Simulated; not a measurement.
# Charge state +1 of Ga_B in GaBO3 (R-3c), part 2 of 2

One charge state (+1) of a antisite in GaBO3 (R-3c), run in a cell of 80 host atoms with 1 B taken out and 1 Ga put in.

Plane-wave PAW DFT, PBEsol; relaxation and single points of a defect supercell at fixed charge in a uniform background.

So far: The starting structure; Relaxing the atoms, PBEsol.

## Step 3: Single point

Level of this step: plane-wave PAW DFT, PBEsol; single point of a charged defect supercell on the structure relaxed with PBEsol.

Defect states can disperse in a cell of this size, so the energy is taken again at a 2×2×2 shifted mesh, on the relaxed structure. This run also reports how far each state near the gap is spread, and the spin density at the nuclei.

The sampling is now a 2×2×2 shifted mesh.

Contents of qp1_M1.point/input.yaml:

```yaml
crystal:
  checkpoint: "../qp1_M1.relax.run"
  host: checkpoint
total_charge: 1
basis:
  ecutwfc: 420
  xc_grid: 2
hamiltonian:
  xc: pbesol
kpoints:
  mp_grid: { grid: [2, 2, 2], shift: [0.5, 0.5, 0.5] }
magnetization:
  spin_polarized: true
  initial_magnetization: 1
  spin_locking: { lock_magnetization: hard }
scf:
  occupations: { method: fermi_dirac, width: 0.01 }
  max_iter: 100
output:
  forces: true
  eigenvalues: true
  charged_corrections:
    epsilon: [3.9, 3.9, 3.48]
    static_epsilon: [10.39, 10.39, 11.08]
    defect_position: [0.625, 0.625, 0.125]
  eigenstates: { localisation: true }
  populations: true
  efg: {}
checkpoint:
  read: "../qp1_M1.relax.run"
  write: "../qp1_M1.point.run"
  compress: false
  write_wavefunctions: false
  write_every: 100000
```

Run with:

```sh
$ dft run input.yaml --threads 4 --pin off --max-ram 7536MiB --backend cpu --events-out ev --progress --plain --runs-dir out
```

Numbers of over 12 decimals in the logs are rounded to 6 here.

Log:

```text
[...]
crystal.checkpoint: the structure is that of <dir>, a `relax` run, at its step 10: its result, under pbesol at a charge of 1 e; 80 atoms read, 0 with a starting moment; crystal.structure_sha256 for this input is
[...]
Crystal: 80 atoms, lattice volume = 688.139 Å³
Basis set: ecut = 420 eV, 13447 PW (Γ), exchange–correlation on 150×150×150 points (8 copies of the dense FFT grid, shifted against one another)
Bands: 357, of which v1, the nominal top of the filled ones, is band 277 counted from 1 (276 counted from 0)
Symmetry: 1 space group operations
[...]
k-points: 4 of 8 (time reversal used)
[...]
Stability of the state it starts from, as read at its close in the collinear treatment: not read negative (Ritz values of 1 − χ₀K, real part plus size of imaginary part, from 0.97 to 1.1, by its mixing steps under no symmetry); [...]
Starting moments: Σ|m| = 1 μB on 80 of 80 sites; this step starts from the density that it was given
[...]
iter 1 solved again at ethr=1.21e-5 eV; its pass at ethr=3.10e-3 eV (dr2=6.67e-2 eV) is discarded
SCF iter   1: F=—  HF=-92902.971718 eV  |F-HF|=—  |Δ(HF+E_count)|=         —  Δρ=4.12e-3 (↑6.15e-4 ↓4.12e-3)  dr2=6.75e-2  dr2_m=2.64e-2  M=1.000 μB ∫|m|=1.101 μB  β_m=0.30  ethr=1.21e-5  ⟨swp⟩=5.0  Hψ=17782  notcnv=0
[...]
spin=Collinear: Kerker preconditioning applied to the charge; magnetization (m = ρ↑ − ρ↓) channel mixes plain (no charge-response kernel on spin).
SCF iter   2: F=—  HF=-92902.968807 eV  |F-HF|=—  |Δ(HF+E_count)|=   2.91e-3  Δρ=2.93e-3 (↑5.04e-4 ↓2.93e-3)  dr2=3.94e-2  dr2_m=1.39e-2  M=1.000 μB ∫|m|=1.097 μB  β_m=0.43  ethr=1.21e-5  ⟨swp⟩=2.0  Hψ=4421  notcnv=0
[...]
SCF iter  21: F=-92902.967786 eV  HF=-92902.967786 eV  |F-HF|=1.37e-9  |Δ(HF+E_count)|=   1.41e-9  Δρ=1.36e-7 (↑9.44e-8 ↓1.36e-7)  dr2=1.53e-9  dr2_m=9.55e-12  M=1.000 μB ∫|m|=1.093 μB  ethr=2.92e-12  ⟨swp⟩=2.0  Hψ=5095  notcnv=0
SCF 1 converged in 21 iterations: F = -92902.967786 eV  dr2 = 1.53e-9
[...]
SCF converged after 21 iterations
[...]
Magnetization: 1.0000 μB (277.0000 up, 276.0000 down)
Absolute magnetization: 1.0919 μB (∫|ρ↑−ρ↓|, with the PAW one-centre terms)
[...]
Per-site moments (μB) at R_I (Å): [(-5.158434734368311e-5, 0.812025), (7.528729468079876e-5, 0.813890), (-0.000446498, 0.566082), [... 77 left out ...]
Free energy (F): -92902.967786 eV
[...]
Internal energy: -92902.960556 eV  (E = F + TS)
E sigma→0 (E₀):  -92902.964171 eV
Entropy (-TS):   -0.007230 eV (-0.090 meV/atom)
Fermi energy:    7.933185 (↑ 9.909159, ↓ 7.933185) eV
[...]
--- Forces (eV/Å), atoms counted from 1 ---
  atom   1  Ga    -0.00794715    -0.01461689     0.01778985
  atom   2  Ga     0.01216739     0.00597571     0.01780556
  [... 22 atoms left out ...]
  atom  25  O      0.00196030     0.00453557     0.00041748
  [... 2 atoms left out ...]
  atom  28  O      0.02688488    -0.06572917     0.02167395
  [... 17 atoms left out ...]
  atom  46  O     -0.02844164     0.06595808    -0.02013963
  [... 2 atoms left out ...]
  atom  49  O      0.04908661     0.03167866    -0.02735685
  [... 13 atoms left out ...]
  atom  63  Ga     0.08723088     0.02248901    -0.00278380
  [... 4 atoms left out ...]
  atom  68  O      0.04524859     0.00195573    -0.01574210
  atom  69  O      0.04189164    -0.00257283    -0.00891498
  atom  70  O     -0.03197317    -0.00626855    -0.00096838
  [... 6 atoms left out ...]
  atom  77  O      0.03534880     0.03883229     0.05014959
  [... 2 atoms left out ...]
  atom  80  O     -0.04968019     0.00152317    -0.00331071
  max |Σ_I F_I| component: 2.60e-6 eV/Å
--- PAW observables at the nuclei: V_zz in 10²¹ V/m², potentials from the cell's mean, atoms counted from 1 ---
  [... 48 lines on atoms farther from the defect left out ...]
  atom  25  O  V_zz =    -5.655673   η = 0.9449   by run symmetry: allowed
            electrostatic potential = -624.381033 V   contact ρ = 2143.360166 e/Å³   contact ρ_s (e/Å³): all electrons +0.070280, valence +0.332069
  [... 4 lines on atoms farther from the defect left out ...]
  atom  28  O  V_zz =    -5.994658   η = 0.5642   by run symmetry: allowed
[...]
atom  46  O  V_zz =    -5.756637   η = 0.8699   by run symmetry: allowed
[...]
atom  49  O  V_zz =    -6.115085   η = 0.5455   by run symmetry: allowed
[...]
atom  63  Ga V_zz =    +7.188378   η = 0.0625   by run symmetry: allowed
[...]
atom  68  O  V_zz =    -8.215783   η = 0.1711   by run symmetry: allowed
[...]
atom  69  O  V_zz =    -8.444202   η = 0.1660   by run symmetry: allowed
[...]
atom  70  O  V_zz =    -8.199696   η = 0.1769   by run symmetry: allowed
[...]
atom  77  O  V_zz =    -5.828942   η = 0.8971   by run symmetry: allowed
[...]
atom  80  O  V_zz =    -5.968302   η = 0.5632   by run symmetry: allowed
[...]
F Makov-Payne    = n/a  (the rows are of the electrons' constant alone; dft place-levels tells what screens the charge)
[...]
--- Band table (eV; the first three rows and the last of 8) ---
[...]
[... further k-points left out ...]
--- Löwdin populations: 80 sites ---
  site symbol       q [e]    m [muB]
     0     Ga     11.9591    -0.0006
     1     Ga     11.9591    -0.0003
  [... 22 atoms left out ...]
    24      O      6.5742     0.1824
  [... 2 atoms left out ...]
    27      O      6.4811     0.0030
  [... 17 atoms left out ...]
    45      O      6.5716     0.1900
  [... 2 atoms left out ...]
    48      O      6.4813     0.0043
  [... 13 atoms left out ...]
    62     Ga     12.0008    -0.0106
  [... 4 atoms left out ...]
    67      O      6.4673     0.0292
    68      O      6.4688     0.0222
    69      O      6.4672     0.0300
  [... 6 atoms left out ...]
    76      O      6.5792     0.1712
  [... 2 atoms left out ...]
    79      O      6.4809     0.0027
  spilling = 0.004338 (of n_electrons = 553.000000)
```

Elapsed: 4.2 min, on 4 threads of Arm Neoverse V2, shared host; peak memory 5 GiB.

Under PBEsol at a 2×2×2 shifted mesh the largest force component on this structure is 0.32 eV/Å, so it isn't at rest in these settings.

States next to the filling edge at the first k-point, on the run's own zero (eigenstates.tsv). The participation number counts the atoms that a state is spread over, of 80; bands count from 0.

```
spin  band  energy (eV)  occupation  participation  largest share on  share
down   270        7.658        1.00           33.6               O67   0.07
down   271        7.683        1.00           23.1               O55   0.10
down   272        7.700        1.00           37.3               O10   0.07
down   273        7.717        1.00           26.8               O58   0.08
down   274        7.918        0.82            9.1               O25   0.22
down   275        7.941        0.31           10.8               O46   0.20
down   276        7.981        0.01           11.5               O25   0.19
down   277       12.039        0.00           65.1              Ga62   0.03
down   278       12.557        0.00           61.0              Ga62   0.04
down   279       13.438        0.00           28.7              Ga62   0.12
down   280       13.626        0.00           61.4              Ga41   0.03
  up   271        7.651        1.00           29.9                O7   0.07
  up   272        7.657        1.00           32.9               O10   0.07
  up   273        7.684        1.00           29.8               O58   0.08
  up   274        7.702        1.00           26.9               O46   0.09
  up   275        7.775        1.00           26.3               O77   0.10
  up   276        7.791        1.00           26.3               O75   0.08
  up   277       12.026        0.00           64.9              Ga62   0.03
  up   278       12.550        0.00           60.8              Ga62   0.04
  up   279       13.431        0.00           28.8              Ga62   0.12
  up   280       13.617        0.00           61.1              Ga41   0.03
  up   281       13.646        0.00           58.5              Ga21   0.04
```

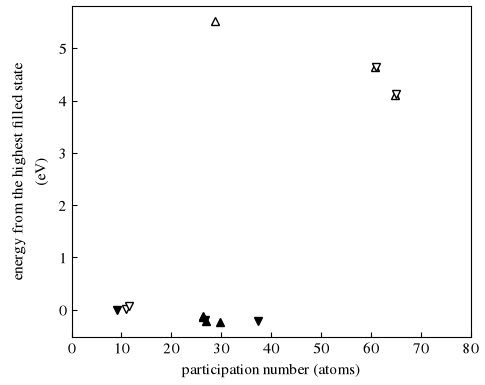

States next to the filling edge at the first k-point: energy against spread. Filled marks are occupied, open marks empty; triangles up and down are the spins.

Löwdin populations of the atoms near the centre, and their excess over far atoms of the same element, which can also hold differences between inequivalent host sites (the log counts sites from 0):

| atom | distance from the centre (Å) | electrons | excess |
| --- | --- | --- | --- |
| Ga63 | 0.78 | 12.001 | 0.042 |
| O77 | 1.63 | 6.579 | 0.100 |
| O46 | 1.65 | 6.572 | 0.093 |
| O25 | 1.66 | 6.574 | 0.095 |
| O49 | 2.73 | 6.481 | 0.002 |
| O80 | 2.74 | 6.481 | 0.002 |
| O28 | 2.74 | 6.481 | 0.002 |
| O68 | 2.85 | 6.467 | -0.012 |

The largest moments in the atoms' spheres: O46 0.15, O25 0.15, O77 0.14, O17 0.05, O15 0.05, O16 0.03 μB.

Contact couplings A = (2/3) μ0 ge μB gN μN ρs / (2S h), for each element's most abundant magnetic isotope:

| atom | isotope | distance from the centre (Å) | contact spin density (e/Å³) | A (MHz) |
| --- | --- | --- | --- | --- |
| Ga63 | 69Ga | 0.78 | -0.508 | -81.0 |
| Ga72 | 69Ga | 2.90 | -0.193 | -30.8 |
| Ga42 | 69Ga | 2.90 | -0.186 | -29.7 |
| Ga22 | 69Ga | 2.89 | -0.169 | -26.9 |
| Ga41 | 69Ga | 3.03 | -0.148 | -23.7 |
| Ga71 | 69Ga | 3.02 | -0.148 | -23.6 |
| Ga21 | 69Ga | 3.04 | -0.132 | -21.1 |
| Ga11 | 69Ga | 5.42 | -0.128 | -20.4 |
| Ga61 | 69Ga | 3.53 | -0.0476 | -7.6 |
| O46 | 17O | 1.65 | 0.0726 | -6.5 |

From the caveats of place-levels on the PBEsol run of this state at a 2×2×2 shifted mesh, each cut to its opening words:

- charge +1 (1 μB): it parts from the run at its places by a charge that spreads by about 2 Å along one vector (1.3 Å or more is wide), by its potential at epsilon [3.9, 3.9, [...]
- charge +1 (1 μB): the far atoms show a dipole or second moment of the defect's charge, for which the correction takes or leaves out 0.071 eV: further moments aren't read, and [...]
- charge +1 (1 μB): its displacements don't fall off away from the defect: farther atoms stand 0.016 Å off the host's places

## Step 4: What came out

```yaml
charge: +1
total_moment: 1.00 μB, locked in the input
energy_gained_in_the_first_finished_relaxation_of_this_state_as_set_up: 15.48 eV, from the randomly displaced start
largest_displacement_from_the_ideal_sites: 0.78 Å
neighbours_of_ga63: O 1.82, O 1.82, O 1.83, O 2.12, O 2.13, O 2.14 Å
correction_by_place_levels_image_charge_and_alignment_pbesol: 0.32 eV
move_of_ga63_off_its_site: 0.78 Å
states_at_the_filling_edge: filled in part
largest_moment_in_an_atom_s_sphere: 0.15 μB on O46; 1 other comes within a tenth of that
```

**Reading.** At charge +1 the cell relaxes by 15.48 eV from its start (a figure that depends in part on that start) in its first finished relaxation; after the last one (PBEsol) atoms stand up to 0.78 Å from the ideal sites. place-levels (PBEsol) holds charge +1 at 1 μB, and puts (+1/0) at 0.07 eV above the valence top, with a gap of 4.17 eV. The energy fell by 15.479 eV from the randomly displaced start; against the sites as typed, Ga63 ends farthest off, by 0.78 Å, once the mean shift is taken out. Ga63 ends 0.78 Å from where it was put, so the defect's name tells the start alone. Against a neutral run at the same places, place-levels reads the difference in charge as wide (2.02 Å where it is widest against the cell, wide from 1.32 Å); the carrier so read can be that of either run. Under PBEsol at a 2×2×2 shifted mesh, some levels at the filling edge are filled in part, under a smearing of 0.01 eV. Limits: PBEsol makes the gap too small and tends to spread out bound carriers; force components of up to 0.32 eV/Å remain in a run at the final settings.

[Logs are printed without paths, hosts, clocks, repeated set-up lines and the standing remarks that a program may print on its own settings, such as how far it seeks lower states.]

[Hosts, paths, dates, database ids (printed as entryN), source tags and the programs' standing remarks are cut or masked in the printed files.]

[A defect's name tells the site on which it was built; relaxed atoms can leave that site.]

[For some hosts the program warned that the k-mesh of the response run may be too coarse for force constants and the static dielectric constant; such warnings are not shown here.]
